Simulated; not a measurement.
**Single-point calculation of MoS$_{2}$**

The run: single-point calculation of MoS$_{2}$ (Cm, 3 atoms in the cell). Method and program: DFT PBE+D3(BJ), scalar-relativistic, plane waves, PAW, PAW set soft_1, no spin polarisation.

The structure derives from an entry of the Crystallography Open Database. Figures and captions count atoms from 1; the log counts them from 0 in places.

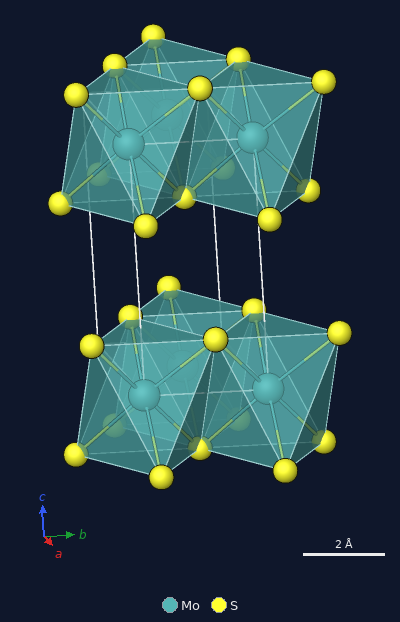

Figure 1. The structure (polyhedral view of the cell 2 times as large as that of the calculation, set on its symmetry axes, seen slightly off an axis; polyhedra are completed across the faces of the cell). An atom can appear more than once, as a periodic image.

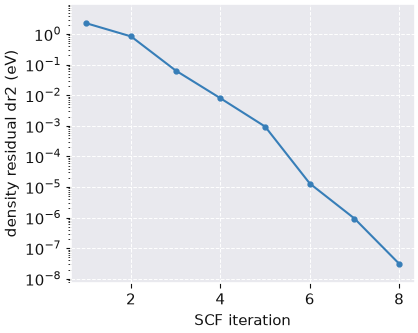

Figure 2. Convergence of the self-consistent field: density residual dr2 against the SCF iteration. The residual falls at every step.

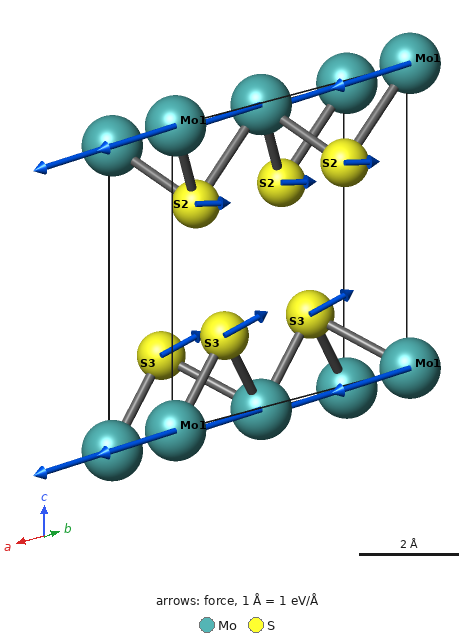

Figure 3. Forces on the atoms as blue arrows (ball-and-stick view of the cell 2 times as large as that of the calculation, set on its symmetry axes, seen at an oblique angle; atoms are numbered from 1 in the order of the input). The largest act on Mo1 (1.86 eV/Å); S3 (1.11 eV/Å); S2 (0.79 eV/Å). The geometry is not a stationary point of this energy.

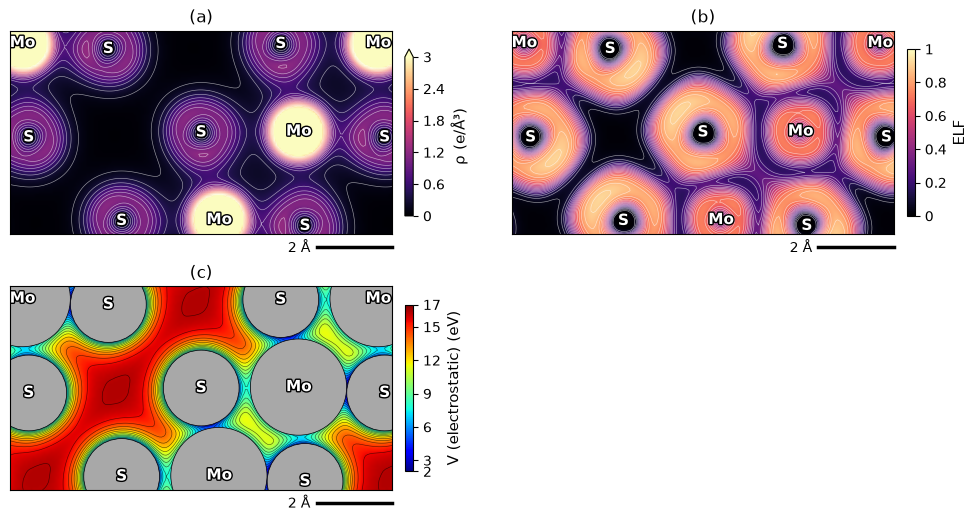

Figure 4. (a) valence electron density; (b) electron localisation function; (c) electrostatic potential energy of an electron on the (111) plane of the conventional cell. Grey discs, where drawn, cover atomic cores. Atoms in the plane: Mo and S. Mo–S (2.28 Å): the density is about 0.75 e/Å³ at the midpoint; the ELF is about 0.45 at the midpoint. Mo–S (2.35 Å): the density is about 0.65 e/Å³ at the midpoint; the ELF is about 0.40 at the midpoint. Mo–S (2.49 Å): the density is about 0.48 e/Å³ at the midpoint; the ELF is about 0.35 at the midpoint. Mo–S (2.56 Å): the density is about 0.42 e/Å³ at the midpoint; the ELF is about 0.30 at the midpoint. Away from the nuclei the density in this plane falls to 0.02 e/Å³ at its lowest. The strong features right at Mo lie inside the PAW spheres (semicore, d or f shells) and say nothing about bonding. Outside the cores the potential energy rises away from the atoms and is highest about 2.2 Å from the nearest atoms; outside the discs it spans about 14 eV, and its zero is arbitrary. Core electrons are frozen (PAW), so the fields are smoothed inside the atomic spheres.

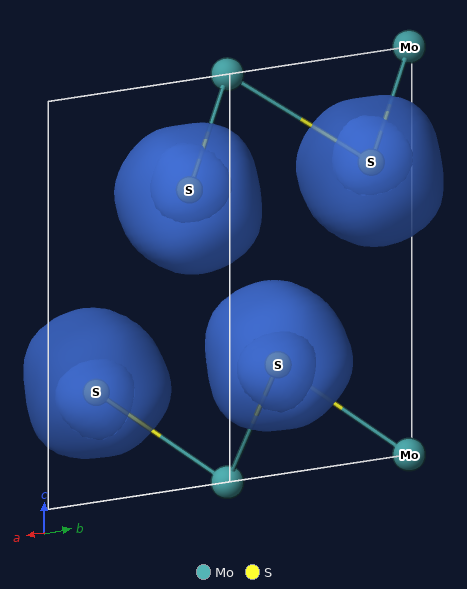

Figure 5. Isosurface of the electron localisation function at 0.7 (blue), seen along [110]. Core shells and regions of very low density are left out. Sticks mark near contacts. The outline is the cell set on symmetry axes. Profiles from the grid: Mo–S (2.28 Å): the ELF is about 0.45 at the midpoint. Mo–S (2.35 Å): the ELF is about 0.40 at the midpoint.

The input that produced these results follows, with the program's output.

Input file
```yaml
crystal:
  lattice:
    - [1.5671157387, 0.9047746936, 5.9549887142]
    - [-1.5671157387, 0.9047746936, 5.9549887142]
    - [0.0, -1.8095493872, 5.9549887142]
  atoms:
    - { symbol: Mo, position: [0.0140333608, 0.0140333608, -0.0280667216] }
    - { symbol: S, position: [0.7353707446, 0.7353707446, 0.7983698541] }
    - { symbol: S, position: [0.222629849, 0.222629849, 0.2856289585] }
basis:
  ecutwfc: 420
kpoints:
  mp_grid: { grid: [15, 15, 15] }
hamiltonian:
  xc: pbe
  pseudopotentials: { kind: paw, paw: { folder: soft_1 } }
  dispersion: d3bj
scf:
  occupations: { method: gaussian, width: 0.15 }
output:
  forces: true
  stress: true
  eigenvalues: true
  write_density: true
  write_potential: true
  elf: true
  volumetric_format: npy
```

Launched with:
```bash
dft run input.yaml --threads 2 --pin off --max-ram 4096MiB --backend cpu --events-out ev --progress --plain --runs-dir out
```

The program's output
```
basis.fft_grid_basis auto: the FFT boxes are laid along the combinations [[1, -1, 0], [0, 1, 0], [0, -1, 1]] of the cell's own vectors, 3.134, 6.224 and 3.134 Å long. The dense box has 24×45×24 points. Along the cell's own vectors, as sized, it would have 45×45×45, 3.52 times as many. Of the 2 symmetry operations that the crystal satisfies within crystal.symmetry.tolerance (time reversal apart; of a slab, those that keep its plane) the dense box along the cell's own vectors carries 2, and the one as laid loses 1 of those. basis.fft_grid_basis: typed keeps the cell's own vectors: state it where this run's energies or levels are differenced outside the engine with another run's, or held beside a run that keeps those vectors. Those combinations have planes normal to reciprocal vector 3, as the cell's own vectors have. Each planar average written beside output.write_density, output.write_potential has a row for each plane of the box: 24. The volumetric files lie along those combinations, not along the cell's own vectors: a cube or XSF file states them, and fields.json those of NumPy files.
Engine: dft, aarch64-unknown-linux-gnu
Pseudopotentials: kind: paw
Pseudopotential: Mo, paw, valence charge 14, recommended cutoff 420 eV (normal), [file]
Pseudopotential: S, paw, valence charge 6, recommended cutoff 420 eV (normal), [file]
Functional definition: PBE
  parameter kappa = 0.804
  parameter beta = 0.06672455060314922
  exchange = pbe_x(kappa = kappa, mu = beta*pi^2/3)
  correlation = pbe_c(beta = beta)
Crystal: 3 atoms, lattice volume = 50.661 Å³
Basis set: ecut = 420 eV, 997 PW (Γ), FFT grids on a1−a2, a2, −a2+a3, exchange–correlation on 48×90×48 points (8 copies of the dense FFT grid, shifted against one another)
Bands: 17, of which v1, the nominal top of the filled ones, is band 13 counted from 1 (12 counted from 0)
Symmetry: 2 space group operations
Space group: Cm (ITA 8), of the structure as read, at distance tolerance 3.7e-5 Å
k-points: 904 of 3375 (time reversal used)
Non-local potential: Mo, projectors of the file, l = 0: 3, l = 1: 2, l = 2: 2, l = 3: 1
Non-local potential: S, projectors of the file, l = 0: 2, l = 1: 2, l = 2: 1
PAW form: soft (Blöchl's): semilocal exchange-correlation on the pseudo side does not see the compensation charge
PAW one-centre angular grid: Mo, 590 points (default); XC on 64 Gauss nodes
PAW one-centre angular grid: S, 110 points (default); XC on 64 Gauss nodes
Initial density: superposition of atomic densities (chi_scale 0.1, normalization cell, long waves kept (reshape's long-wave potential 0.06 eV rms))
Initial wavefunctions: pseudopotential atomic-orbital guess
Functional: x = pbe(κ = 0.804, μ = 0.2195149727645171), c = pbe(β = 0.06672455060314922)
SCF iter   1: F=—  HF=-6763.866974 eV  |F-HF|=—  |Δ(HF+E_count)|=         —  Δρ=5.96e-2  dr2=2.26e0  ethr=3.10e-3  ⟨swp⟩=6.0  Hψ=90236  notcnv=0
preconditioner: auto → Kerker (q_TF=auto, 2.441 Å⁻¹)  [metal: Δε(μ)=0.001 eV  Ē_g=8.402 eV  σ=0.150 eV  W_gap=0.00  n_scr=16 (ndim 8)  ℏωp=22.1 eV  f_vac=0.000  D(μ)=0.94/eV (n_scr^D=2)]
SCF iter   2: F=—  HF=-6763.399442 eV  |F-HF|=—  |Δ(HF+E_count)|=   4.68e-1  Δρ=3.48e-2  dr2=8.40e-1  ethr=3.10e-3  ⟨swp⟩=2.7  Hψ=30098  notcnv=0
SCF iter   3: F=—  HF=-6763.152389 eV  |F-HF|=—  |Δ(HF+E_count)|=   2.47e-1  Δρ=6.63e-3  dr2=6.42e-2  ethr=3.10e-3  ⟨swp⟩=2.0  Hψ=25527  notcnv=0
SCF iter   4: F=—  HF=-6763.146168 eV  |F-HF|=—  |Δ(HF+E_count)|=   6.22e-3  Δρ=2.62e-3  dr2=7.99e-3  ethr=2.47e-4  ⟨swp⟩=2.0  Hψ=24065  notcnv=0
SCF iter   5: F=—  HF=-6763.145238 eV  |F-HF|=—  |Δ(HF+E_count)|=   9.30e-4  Δρ=1.17e-3  dr2=9.46e-4  ethr=3.07e-5  ⟨swp⟩=2.9  Hψ=31338  notcnv=0
SCF iter   6: F=—  HF=-6763.145280 eV  |F-HF|=—  |Δ(HF+E_count)|=   4.23e-5  Δρ=1.52e-4  dr2=1.30e-5  ethr=3.64e-6  ⟨swp⟩=2.1  Hψ=22096  notcnv=0
SCF iter   7: F=—  HF=-6763.145303 eV  |F-HF|=—  |Δ(HF+E_count)|=   2.21e-5  Δρ=4.34e-5  dr2=9.31e-7  ethr=4.99e-8  ⟨swp⟩=2.1  Hψ=24502  notcnv=0
SCF iter   8: F=-6763.145305 eV  HF=-6763.145305 eV  |F-HF|=2.52e-8  |Δ(HF+E_count)|=   2.15e-6  Δρ=7.73e-6  dr2=3.09e-8  ethr=3.85e-10  ⟨swp⟩=13.9  Hψ=139409  notcnv=0
SCF 1 converged in 8 iterations: F = -6763.145305 eV  dr2 = 3.09e-8
  greatest PAW one-centre occupation: 0.999 electrons in one spin orbital (limit 2), on the Mo atom at site 0 (counted from 0), in its partial waves of l = 0
SCF converged after 8 iterations
Free energy (F): -6763.145305 eV
Harris-Foulkes:  -6763.145305 eV  (|F-HF|=2.52e-8)
Internal energy: -6763.135344 eV  (E = F + TS)
E sigma→0 (E₀):  -6763.140325 eV
Entropy (-TS):   -0.009960 eV (-3.320 meV/atom)
Fermi energy:    12.036178 eV
--- Per-component energies (eV) ---
  E_band       = -131.510494
  E_kinetic    = 635.661417
  E_local      = -1768.246214  (includes V_loc(G=0)·N_el)
  E_nonlocal   = 217.599741
  E_hartree    = 674.209280
  E_xc         = -354.652750
  E_vxc        = -386.066294  (∫ρ·V_xc dr)
  E_paw        = -4428.872856  (= ΣΔE_a)
  E_vpaw       = -178.881473  (= ΣTr[D̂ρ^β])
  E_aug_tail   = 0.000047  (compensation charges beyond the density's cutoff)
  E_ewald      = -1737.484108
  E_disp       = -1.349902  (pairwise vdW)
  E_smearing   = -0.009960  (= −TS)
  E_closure    = -0.000000  (closes the sum)
  Σ components = -6763.145305   (vs F -6763.145305, Δ=0.00e0)
--- Forces (eV/Å), atoms counted from 1 ---
  atom   1  Mo     0.00000000    -1.85629579     0.08294030
  atom   2  S     -0.00000000     0.76921266     0.16037612
  atom   3  S     -0.00000000     1.08708029    -0.24332458
  max |Σ_I F_I| component: 8.16e-6 eV/Å
--- Stress (GPa, compression-positive) ---
        0.205163      -0.000000       0.000000
       -0.000000       3.408435      -1.585453
        0.000000      -1.585453       2.111391
  P = ⅓ Tr σ = 1.9083 GPa (19.083 kbar)
--- Band table (eV; the first three rows and the last of 904) ---
  k-point 0: bands = ["-49.6550", "-23.7904", "-23.5991", "-23.5666", "-3.2504", "-1.5245", "4.7889", "8.2996", "8.3595", "10.1589", "10.6256", "10.6961", "10.9267", "12.5472", "12.6367", "14.9396", "15.1090"]
  k-point 1: bands = ["-49.6530", "-23.7871", "-23.6177", "-23.5709", "-3.1757", "-1.5070", "4.8877", "8.1150", "8.3967", "10.0731", "10.5095", "10.5574", "10.9340", "12.5528", "12.6720", "14.7944", "15.0713"]
  k-point 2: bands = ["-49.6475", "-23.7787", "-23.6688", "-23.5831", "-2.9585", "-1.4545", "5.1651", "7.7159", "8.4744", "9.5344", "10.2781", "10.2957", "10.9570", "12.4177", "12.9021", "14.6405", "15.0042"]
  k-point 903: bands = ["-49.6530", "-23.7871", "-23.6083", "-23.5804", "-2.6812", "-2.2238", "6.3054", "7.2319", "8.3643", "8.9128", "10.1888", "10.8062", "11.4508", "12.4683", "12.8095", "14.9362", "15.1878"]
```

Key numbers

- outcome: converged
- space group (tolerance 0.01 Å): Cm (8)
- electrons treated: 26
- free energy: −6763.1453 eV
- Fermi energy: 12.036 eV
- gap on the k-point mesh: none (metallic)
- pressure: 1.91 GPa
- largest force (length of the vector): 1.858 eV/Å
- hardware: 2 threads of Arm Neoverse N1, 98 GiB of memory available, shared host
- wall time: 98 s (CPU time 3.3 min)
- peak memory: 0.97 GiB
